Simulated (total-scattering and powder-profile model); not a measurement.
# Peak widths in the powder pattern of CrN: size and strain

CrN (space group C2/m, No. 12), a = 9.748 Å, b = 2.981 Å, c = 4.974 Å and β = 98.0° (computed by DFT). The lines were simulated for X-rays of 0.6887 Å with everything equal but the crystallites: large ones, ones of 12 nm and 8 nm, and ones with a microstrain of 0.2 %. The left panel shows the shape that the simulation gives one line, without its neighbours; the right one shows the widths of all lines.

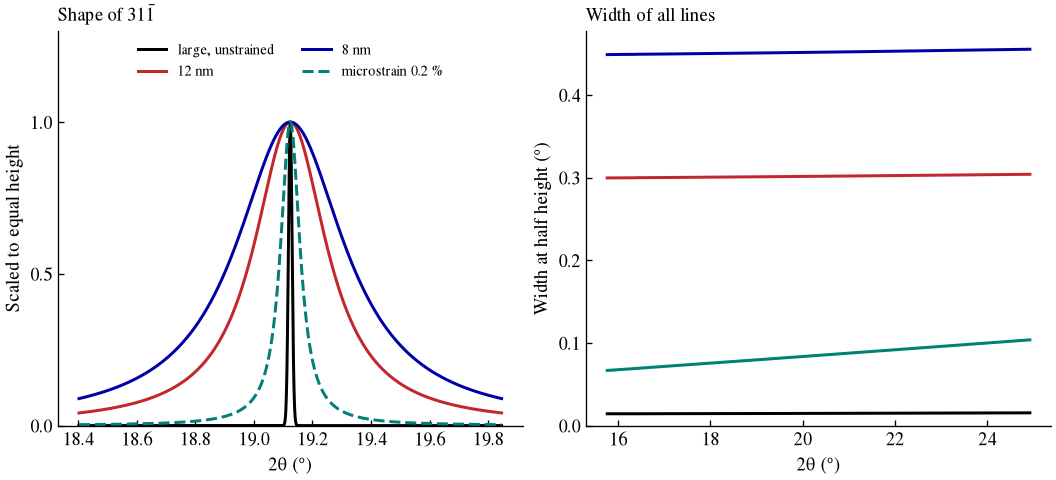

(311̄) at 19.1° is 0.015° wide for large, unstrained crystallites, which is the instrument's share, and 0.451° for crystallites of 8 nm. Scherrer's formula D = 0.9λ/(β cos θ), with the difference of 0.436° as β, gives 8.3 nm, close to the 8 nm put in. Microstrain, a spread of the lattice constants, broadens lines by 4ε tan θ and so acts most at high angles (0.067° to 0.104° wide over this range at 0.2 %), while the size broadens them by 1/cos θ, nearly evenly at low angles. That difference tells the two apart. Whether CrN takes this structure at room conditions isn't tested here.
